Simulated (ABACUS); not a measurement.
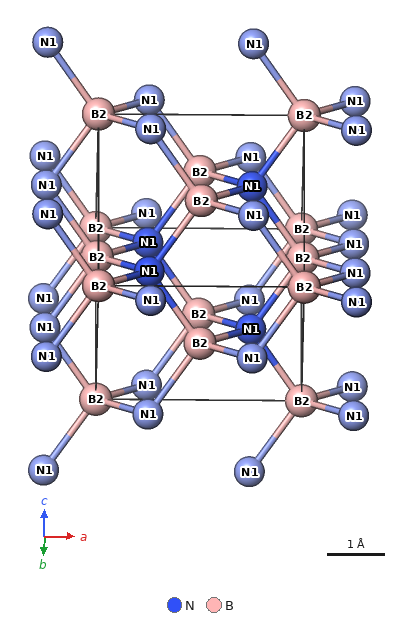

*The input geometry (ball-and-stick view of the cell 4 times as large as that of the calculation, set on its symmetry axes, seen at an oblique angle; neighbours outside the cell are drawn fainter; atoms are numbered from 1 in the order of the input).*

Near neighbours in the crystal (not all of them lie inside the picture): N has 4 B at 1.57 Å; B has 4 N at 1.57 Å.

Run report: BN, band-structure run

System: BN (F-43m, 2 atoms in the cell).
Method: Kohn-Sham DFT of a periodic cell, TASK, SG15 ONCV 1.2 PBE, no spin polarisation (ABACUS 3.10.1).

The structure derives from a Materials Project entry. It belongs to a series of runs on one base structure; here: bands on the converged density.

Input:
```
INPUT_PARAMETERS
suffix              BN
calculation         nscf
basis_type          pw
pseudo_dir          ./
symmetry            -1
dft_functional      MGGA_X_TASK+LDA_C_PW
ecutwfc             97.0
pseudo_rcut         10
nspin               1
nbands              14
ks_solver           dav
smearing_method     fd
smearing_sigma      0.00367493
scf_thr             1e-08
scf_nmax            100
mixing_type         broyden
mixing_beta         0.7
mixing_tau          1
init_chg            file
pw_diag_thr         1e-07
out_band            1
kpar                4
```

File STRU:
```
ATOMIC_SPECIES
N 14.0070 N_ONCV_PBE-1.2.upf
B 10.8100 B_ONCV_PBE-1.2.upf

LATTICE_CONSTANT
1.8897261246

LATTICE_VECTORS
-1.8130010000 0.0000000000 1.8130010000
0.0000000000 1.8130010000 1.8130010000
-1.8130010000 1.8130010000 0.0000000000

ATOMIC_POSITIONS
Direct

N
0.0
1
0.7500000000 0.7500000000 0.7500000000 1 1 1

B
0.0
1
0.0000000000 0.0000000000 0.0000000000 1 1 1
```

File KPT:
```
K_POINTS
12
Line
0.00000000 0.00000000 0.00000000 10 // G
0.50000000 0.00000000 0.50000000 10 // X
0.50000000 0.25000000 0.75000000 10 // W
0.37500000 0.37500000 0.75000000 10 // K
0.00000000 0.00000000 0.00000000 10 // G
0.50000000 0.50000000 0.50000000 10 // L
0.62500000 0.25000000 0.62500000 10 // U
0.50000000 0.25000000 0.75000000 10 // W
0.50000000 0.50000000 0.50000000 10 // L
0.37500000 0.37500000 0.75000000 1 // K
0.62500000 0.25000000 0.62500000 10 // U
0.50000000 0.00000000 0.50000000 1 // X
```

Machine: 4 threads of AMD EPYC (Zen 4), 16 GiB of memory available, shared host.

Command:
```bash
OMP_NUM_THREADS=1 mpirun -np 4 abacus > log
```

Log:
```
ABACUS v3.10.1

               Atomic-orbital Based Ab-initio Computation at UStc

 ------------------------------------------------------------------------------------

 READING GENERAL INFORMATION
                           global_out_dir = OUT.BN/
                           global_in_card = INPUT
                               pseudo_dir = ./
                              orbital_dir =
                                    DSIZE = 4
                                    GSIZE = 1

 READING UNITCELL INFORMATION
                                    ntype = 2
                  lattice constant (Bohr) = 1.88973
              lattice constant (Angstrom) = 1

 READING ATOM TYPE 1
                               atom label = N
                      L=0, number of zeta = 1
                      L=1, number of zeta = 1
                      L=2, number of zeta = 1
             number of atom for this type = 1

 READING ATOM TYPE 2
                               atom label = B
                      L=0, number of zeta = 1
                      L=1, number of zeta = 1
                      L=2, number of zeta = 1
             number of atom for this type = 1

                        TOTAL ATOM NUMBER = 2
DIRECT COORDINATES
    atom                   x                   y                   z     mag                  vx                  vy                  vz
taud_N1            0.7500000000        0.7500000000        0.7500000000  0.0000        0.0000000000        0.0000000000        0.0000000000
taud_B1            0.0000000000        0.0000000000        0.0000000000  0.0000        0.0000000000        0.0000000000        0.0000000000

                          Volume (Bohr^3) = 80.4305
                             Volume (A^3) = 11.9186

 Lattice vectors: (Cartesian coordinate: in unit of a_0)
               -1.813                  +0              +1.813
                   +0              +1.813              +1.813
               -1.813              +1.813                  +0
 Reciprocal vectors: (Cartesian coordinate: in unit of 2 pi/a_0)
            -0.275786           -0.275786           +0.275786
            +0.275786           +0.275786           +0.275786
            -0.275786           +0.275786           -0.275786
 The esolver type has been set to : ksdft_pw

                PAO radial cut off (Bohr) = 10

 Read in pseudopotential file is N_ONCV_PBE-1.2.upf
                     pseudopotential type = NC
          exchange-correlation functional = PBE
                 nonlocal core correction = 0
                        valence electrons = 5
                                     lmax = 1
                           number of zeta = 0
                     number of projectors = 4
                           L of projector = 0
                           L of projector = 0
                           L of projector = 1
                           L of projector = 1
 XC functional updated to : MGGA_X_TASK+LDA_C_PW
          exchange-correlation functional = MGGA_X_TASK+LDA_C_PW
                PAO radial cut off (Bohr) = 10

 Read in pseudopotential file is B_ONCV_PBE-1.2.upf
                     pseudopotential type = NC
          exchange-correlation functional = PBE
                 nonlocal core correction = 0
                        valence electrons = 3
                                     lmax = 1
                           number of zeta = 0
                     number of projectors = 4
                           L of projector = 0
                           L of projector = 0
                           L of projector = 1
                           L of projector = 1
 XC functional updated to : MGGA_X_TASK+LDA_C_PW
          exchange-correlation functional = MGGA_X_TASK+LDA_C_PW
     initial pseudo atomic orbital number = 0

 SETUP THE ELECTRONS NUMBER
             electron number of element N = 5
       total electron number of element N = 5
             electron number of element B = 3
       total electron number of element B = 3
            AUTOSET number of electrons:  = 8
                           occupied bands = 4
                                   NBANDS = 14
                                   NLOCAL = 18

 SETUP THE PLANE WAVE BASIS
 energy cutoff for charge/potential (unit:Ry) = 388
            fft grid for charge/potential = [ 32, 32, 32 ]
                        fft grid division = [ 1, 1, 1 ]
        big fft grid for charge/potential = [ 32, 32, 32 ]
                                     nbxx = 32768
                                     nrxx = 32768

 SETUP PLANE WAVES FOR CHARGE/POTENTIAL
                    number of plane waves = 10417
                         number of sticks = 637

 PARALLEL PW FOR CHARGE/POTENTIAL
     PROC   COLUMNS(POT)             PW
        1            637          10417
 --------------- sum -------------------
        1            637          10417
                            number of |g| = 156
                                  max |g| = 34.9866
                                  min |g| = 0

----------- Double Check Mixing Parameters Begin ------------
mixing_type: broyden
mixing_beta: 0.7
mixing_gg0: 1
mixing_gg0_min: 0.1
mixing_ndim: 8
----------- Double Check Mixing Parameters End ------------

 SETUP K-POINTS
                                    nspin = 1
                                   nkstot = 102
K-POINTS DIRECT COORDINATES
 KPOINTS    DIRECT_X    DIRECT_Y    DIRECT_Z  WEIGHT
       1  0.00000000  0.00000000  0.00000000  1.0000
       2  0.05000000  0.00000000  0.05000000  1.0000
       3  0.10000000  0.00000000  0.10000000  1.0000
       4  0.15000000  0.00000000  0.15000000  1.0000
       5  0.20000000  0.00000000  0.20000000  1.0000
       6  0.25000000  0.00000000  0.25000000  1.0000
       7  0.30000000  0.00000000  0.30000000  1.0000
       8  0.35000000  0.00000000  0.35000000  1.0000
       9  0.40000000  0.00000000  0.40000000  1.0000
      10  0.45000000  0.00000000  0.45000000  1.0000
      11  0.50000000  0.00000000  0.50000000  1.0000
      12  0.50000000  0.02500000  0.52500000  1.0000
      13  0.50000000  0.05000000  0.55000000  1.0000
      14  0.50000000  0.07500000  0.57500000  1.0000
      15  0.50000000  0.10000000  0.60000000  1.0000
      16  0.50000000  0.12500000  0.62500000  1.0000
      17  0.50000000  0.15000000  0.65000000  1.0000
      18  0.50000000  0.17500000  0.67500000  1.0000
      19  0.50000000  0.20000000  0.70000000  1.0000
      20  0.50000000  0.22500000  0.72500000  1.0000
      21  0.50000000  0.25000000  0.75000000  1.0000
      22  0.48750000  0.26250000  0.75000000  1.0000
      23  0.47500000  0.27500000  0.75000000  1.0000
      24  0.46250000  0.28750000  0.75000000  1.0000
      25  0.45000000  0.30000000  0.75000000  1.0000
      26  0.43750000  0.31250000  0.75000000  1.0000
      27  0.42500000  0.32500000  0.75000000  1.0000
      28  0.41250000  0.33750000  0.75000000  1.0000
      29  0.40000000  0.35000000  0.75000000  1.0000
      30  0.38750000  0.36250000  0.75000000  1.0000
[... 72 further k points ...]

           k-point number in this process = 26
       minimum distributed K point number = 25

[... K-POINTS CARTESIAN COORDINATES: 26 rows ...]

[... K-POINTS DIRECT COORDINATES: 26 rows ...]

 SETUP PLANE WAVES FOR WAVE FUNCTIONS
     energy cutoff for wavefunc (unit:Ry) = 97
              fft grid for wave functions = [ 32, 32, 32 ]
                    number of plane waves = 1807
                         number of sticks = 199

 PARALLEL PW FOR WAVE FUNCTIONS
     PROC   COLUMNS(POT)             PW
        1            199           1807
 --------------- sum -------------------
        1            199           1807

 SETUP NONLOCAL PSEUDOPOTENTIALS IN PLANE WAVE BASIS
 N non-local projectors:
 projector 1 L=0
 projector 2 L=0
 projector 3 L=1
 projector 4 L=1
 B non-local projectors:
 projector 1 L=0
 projector 2 L=0
 projector 3 L=1
 projector 4 L=1
      TOTAL NUMBER OF NONLOCAL PROJECTORS = 16

 Init Non-Local PseudoPotential table :
 Init Non-Local-Pseudopotential done.

                                     npwx = 1316

 -------------------------------------------
 NONSELF-CONSISTENT
 -------------------------------------------
                                 init_chg = file
 try to read charge from file
 Read in the charge density: OUT.BN//BN-CHARGE-DENSITY.restart
 try to read kinetic energy density from file
 Read in the kinetic energy density: OUT.BN//BN-TAU-DENSITY.restart

 PW ALGORITHM --------------- ION=   1  ELEC=   1--------------------------------
 k(1/102) Iter steps (avg)=14 threshold=1e-07
 k(2/102) Iter steps (avg)=14 threshold=1e-07
 k(3/102) Iter steps (avg)=14 threshold=1e-07
 k(4/102) Iter steps (avg)=12 threshold=1e-07
 k(5/102) Iter steps (avg)=13 threshold=1e-07
 k(6/102) Iter steps (avg)=14 threshold=1e-07
 k(7/102) Iter steps (avg)=18 threshold=1e-07
 k(8/102) Iter steps (avg)=20 threshold=1e-07
 k(9/102) Iter steps (avg)=23 threshold=1e-07
 k(10/102) Iter steps (avg)=18 threshold=1e-07
 k(11/102) Iter steps (avg)=14 threshold=1e-07
 k(12/102) Iter steps (avg)=14 threshold=1e-07
 k(13/102) Iter steps (avg)=16 threshold=1e-07
 k(14/102) Iter steps (avg)=18 threshold=1e-07
 k(15/102) Iter steps (avg)=20 threshold=1e-07
 k(16/102) Iter steps (avg)=21 threshold=1e-07
 k(17/102) Iter steps (avg)=24 threshold=1e-07
 k(18/102) Iter steps (avg)=22 threshold=1e-07
 k(19/102) Iter steps (avg)=21 threshold=1e-07
 k(20/102) Iter steps (avg)=21 threshold=1e-07
 k(21/102) Iter steps (avg)=22 threshold=1e-07
 k(22/102) Iter steps (avg)=23 threshold=1e-07
 k(23/102) Iter steps (avg)=21 threshold=1e-07
 k(24/102) Iter steps (avg)=21 threshold=1e-07
 k(25/102) Iter steps (avg)=22 threshold=1e-07
 k(26/102) Iter steps (avg)=21 threshold=1e-07
[... levels at 26 k points of this process ...]

 Density error is 0.00000000000
                          Error Threshold = 1.00000000000e-07
----------------------------------------------------------
     Energy           Rydberg                 eV
----------------------------------------------------------
 E_KohnSham     -24.9245355173       -339.1157030386
 E_KS(sigma->0) -24.9245355173       -339.1157030386
 E_Harris       -24.9245355173       -339.1157030386
 E_band         2.7117389325         36.8951009705
 E_one_elec     4.3550040384         59.2528697352
 E_Hartree      3.5752879345         48.6442878997
 E_xc           -6.5939646882        -89.7154921709
 E_Ewald        -26.2608628019       -357.2973685026
 E_entropy(-TS) 0.0000000000         0.0000000000
 E_descf        0.0000000000         0.0000000000
 E_exx          0.0000000000         0.0000000000
 E_Fermi        1.3490194400         18.3543510965
----------------------------------------------------------

 charge density convergence is achieved
 final etot is -339.11570304 eV
 EFERMI = 18.354351097 eV

 STATE ENERGY(eV) AND OCCUPATIONS    NSPIN == 1
 1/26 kpoint (Cartesian) = 0.0000 0.0000 0.0000 (1291 pws)
       1       -10.7756      0.0196078
       2        14.6335      0.0196078
       3        14.6335      0.0196078
       4        14.6335      0.0196078
       5        25.6533    7.84711e-66
       6        25.6533    7.84711e-66
       7        25.6533    7.84711e-66
       8        25.9308    3.05230e-68
       9        44.1448        0.00000
      10        46.4525        0.00000
      11        46.4525        0.00000
      12        49.1305        0.00000
      13        49.1305        0.00000
      14        49.1305        0.00000

 2/26 kpoint (Cartesian) = -0.027579 0.0000 0.0000 (1299 pws)
       1       -10.6787      0.0196078
       2        14.3167      0.0196078
       3        14.3772      0.0196078
       4        14.3772      0.0196078
       5        25.4587    3.84297e-64
       6        26.0029    7.21252e-69
       7        26.0029    7.21252e-69
       8        26.2883    2.39529e-71
       9        43.7429        0.00000
      10        44.7599        0.00000
      11        46.5896        0.00000
      12        49.3863        0.00000
      13        49.3863        0.00000
      14        50.9767        0.00000

 3/26 kpoint (Cartesian) = -0.055157 0.0000 0.0000 (1299 pws)
       1       -10.3896      0.0196078
       2        13.4621      0.0196078
       3        13.7059      0.0196078
       4        13.7059      0.0196078
       5        25.0691    9.30651e-61
       6        26.9510    4.19632e-77
       7        26.9510    4.19632e-77
       8        27.0393    7.17325e-78
       9        40.8838        0.00000
      10        45.1522        0.00000
      11        47.0008        0.00000
      12        50.1514        0.00000
      13        50.1514        0.00000
      14        52.7152        0.00000

 4/26 kpoint (Cartesian) = -0.082736 0.0000 0.0000 (1307 pws)
       1       -9.91319      0.0196078
       2        12.2557      0.0196078
       3        12.8134      0.0196078
       4        12.8134      0.0196078
       5        24.5146    6.09925e-56
       6        27.8317    9.39556e-85
       7        28.2954    8.82474e-89
       8        28.2954    8.82474e-89
       9        38.3548        0.00000
      10        46.0122        0.00000
      11        47.6855        0.00000
      12        51.4154        0.00000
      13        51.4154        0.00000
      14        53.9804        0.00000

 5/26 kpoint (Cartesian) = -0.11031 0.0000 0.0000 (1307 pws)
       1       -9.25890      0.0196078
       2        10.8470      0.0196078
       3        11.8627      0.0196078
       4        11.8627      0.0196078
       5        23.8285    5.54853e-50
       6        28.1821    8.49818e-88
       7        29.8601        0.00000
       8        29.8601        0.00000
       9        36.8596        0.00000
      10        46.9393        0.00000
      11        48.6428        0.00000
      12        53.1493        0.00000
      13        53.1493        0.00000
      14        55.3674        0.00000

 6/26 kpoint (Cartesian) = -0.13789 0.0000 0.0000 (1299 pws)
       1       -8.44280      0.0196078
       2        9.32849      0.0196078
       3        10.9583      0.0196078
       4        10.9583      0.0196078
       5        23.0482    3.33110e-43
       6        27.7795    2.67179e-84
       7        31.5214        0.00000
       8        31.5214        0.00000
       9        36.6795        0.00000
      10        47.7100        0.00000
      11        49.8708        0.00000
      12        55.2627        0.00000
      13        55.2627        0.00000
      14        57.1643        0.00000

[... levels at 20 further k points ...]

 --------------------------------------------
 !FINAL_ETOT_IS -339.1157030385727 eV
 --------------------------------------------

 Output bands in file: OUT.BN/BANDS_1.dat
```

Standard output:
```
ABACUS v3.10.1

               Atomic-orbital Based Ab-initio Computation at UStc

 dft_functional readin is: MGGA_X_TASK+LDA_C_PW
 dft_functional in pseudopot file is: PBE
 Please make sure this is what you need
 dft_functional readin is: MGGA_X_TASK+LDA_C_PW
 dft_functional in pseudopot file is: PBE
 Please make sure this is what you need
 UNIFORM GRID DIM        : 32 * 32 * 32
 UNIFORM GRID DIM(BIG)   : 32 * 32 * 32
func,idMGGA_X_TASK 707
func,idLDA_C_PW 12
 ---------------------------------------------------------
 ---------------------------------------------------------
 SPIN    KPOINTS         PROCESSORS  THREADS
 1       102             4           4
 ---------------------------------------------------------
 Use plane wave basis
 ---------------------------------------------------------
 ELEMENT NATOM       XC
 N       1
 B       1
 ---------------------------------------------------------
 Initial plane wave basis and FFT box
 ---------------------------------------------------------
 -------------------------------------------
 NONSELF-CONSISTENT :
 -------------------------------------------
 START CHARGE      : file
 ITER       ETOT/eV          EDIFF/eV         DRHO         DKIN     TIME/s
 DA1     -3.39115703e+02   0.00000000e+00   0.0000e+00   0.0000e+00   6.00
```

Results in brief:

```tsv
quantity	value
outcome	converged
space group (tolerance 0.01 Å)	F-43m (216)
electrons treated	8
Fermi energy of the self-consistent step	18.185 eV
gap on the band path	5.54 eV
wall time	6.3 s (CPU time 25 s)
peak memory	0.36 GiB
```
